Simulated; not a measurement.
Consider YSn3 (Pm-3m), space group Pm-3m.

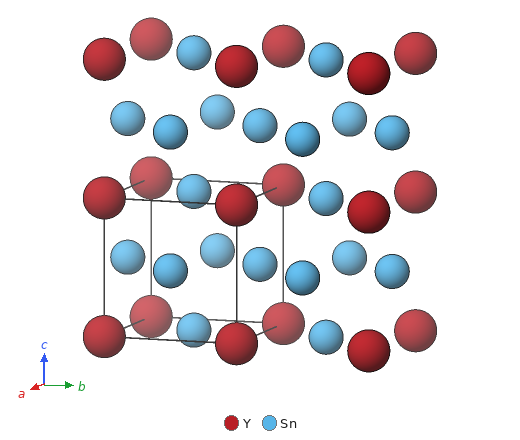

The structure (yttrium red, tin blue). 1×2×2 cells are drawn. Some periodic images of atoms are drawn too.

```cif
data_structure
_symmetry_space_group_name_H-M 'P 1'
_symmetry_Int_Tables_number 1
_cell_length_a 4.6495
_cell_length_b 4.6495
_cell_length_c 4.6495
_cell_angle_alpha 90.000
_cell_angle_beta 90.000
_cell_angle_gamma 90.000
_cell_volume 100.51
loop_
_atom_site_label
_atom_site_type_symbol
_atom_site_fract_x
_atom_site_fract_y
_atom_site_fract_z
_atom_site_occupancy
Y1 Y 0.00000 0.00000 0.00000 1
Sn2 Sn 0.00000 0.50000 0.50000 1
Sn3 Sn 0.50000 0.00000 0.50000 1
Sn4 Sn 0.50000 0.50000 0.00000 1
```

Level of theory: DFT PBEsol, scalar-relativistic, plane waves, PAW. Run with cutoff 420 eV, 6×6×6 k-mesh, Methfessel-Paxton occupations, smearing width 0.2 eV, 8×8×8 scattering mesh, 2×2×2 q-mesh.

What does the calculation give for the Eliashberg function α²F against phonon energy?

λ = 2∫α²F(ω)/ω dω weights soft modes most: the lower half of the spectrum holds 45 % of the area but 63 % of λ. Twice the integral of α²F/ω over this curve gives λ = 0.91, half of it from below 8.13 meV. Distinct peaks of the Eliashberg function α²F (α²F) stand at 5.30, 7.83, 12.31, 13.65 and 17.23 meV; the one at 7.83 meV is strongest.

The Eliashberg function α²F has structure finer than the step of the table below, so its rows give means over 1 meV, whole bins alone (the curve runs from 0.075 to 19.0 meV). Peaks (meV: height): α²F 5.3: 0.644, 7.8: 0.772, 11.0: 0.195, 12.3: 0.481, 13.7: 0.413, 14.2: 0.397, 17.2: 0.467; Y 5.3: 0.274, 7.8: 0.314, 17.2: 0.219; Sn 5.3: 0.370, 7.8: 0.458, 9.0: 0.275, 12.3: 0.462, 13.7: 0.372, 14.2: 0.364, 17.2: 0.248.

Table of Eliashberg function α²F by phonon energy; means over each step:

```csv
phonon energy (meV),α²F,Y,Sn
1,1.1e-4,1.6e-5,6.5e-5
2,0.00227,4.4e-4,0.00179
3,0.0119,0.00239,0.00953
4,0.0367,0.00816,0.0285
5,0.365,0.152,0.213
6,0.351,0.138,0.213
7,0.283,0.0958,0.187
8,0.486,0.216,0.269
9,0.405,0.174,0.231
10,0.157,0.0332,0.124
11,0.152,0.00550,0.146
12,0.353,0.0136,0.340
13,0.297,0.0134,0.284
14,0.344,0.0304,0.314
15,0.198,0.0405,0.157
16,0.170,0.0648,0.105
17,0.322,0.147,0.175
18,0.222,0.106,0.115
```

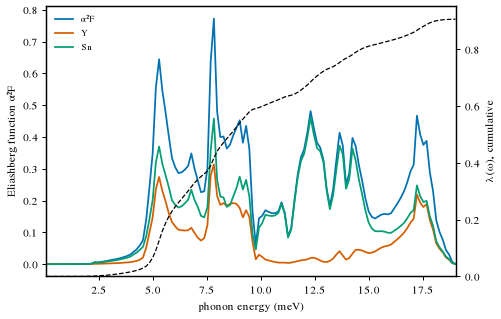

Eliashberg function α²F, plotted against phonon energy. The dashed line is the running λ.

The run (DFPT phonons and electron-phonon coupling, PBEsol, YSn3, 4 atoms, k-mesh 6×6×6, cutoff 420 eV, q-mesh 2×2×2, dense mesh 8×8×8) took 2.2 min on 8 threads of Arm Neoverse V2, shared host.

[Logs are printed without paths, hosts, clocks, repeated set-up lines and the standing remarks that a program may print on its own settings, such as how far it seeks lower states.]

[Hosts, paths, dates, database ids (printed as entryN), source tags and the programs' standing remarks are cut or masked in the printed files.]
